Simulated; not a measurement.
# Atoms in P₄S₇

P₄S₇ in the monoclinic space group P2₁/c; a = 7.007 Å, b = 17.888 Å, c = 11.181 Å and β = 125.1°. The picture shows the structure after relaxing cell and atoms with r²SCAN.

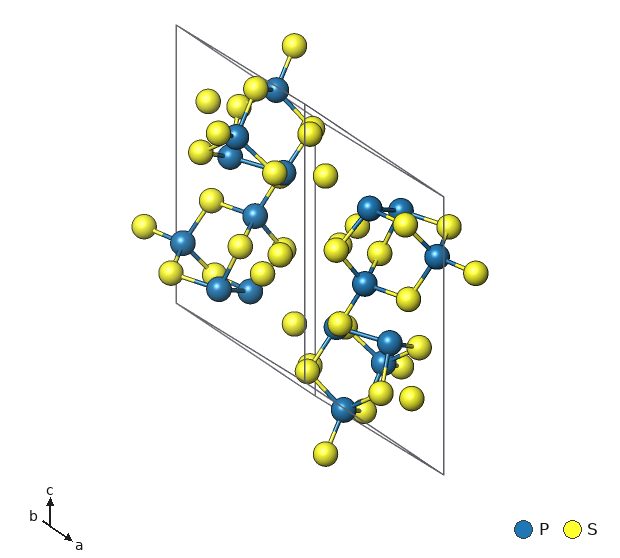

Thin lines mark the conventional cell. Atoms beyond the cell are drawn where they complete the neighbours of those inside.

Of the 16 P atoms in the cell, 8 have two S and one P neighbours, 2.11–2.36 Å away. The other 8 have four S neighbours, 1.92–2.13 Å away, at the corners of a distorted tetrahedron. The bonds drawn end within small groups of atoms, which aren't bound to one another.

With 4 formula units in a cell of 1145.9 Å³ the density is 2.02 g/cm³. The structure is taken as given: this run doesn't tell whether it is the form that the compound takes at room conditions.

Run time: 10 min on 4 threads of Arm Neoverse V1, shared host (cell relaxation, r2SCAN, P4S7, 44 atoms, k-mesh 5×2×3, cutoff 500 eV).
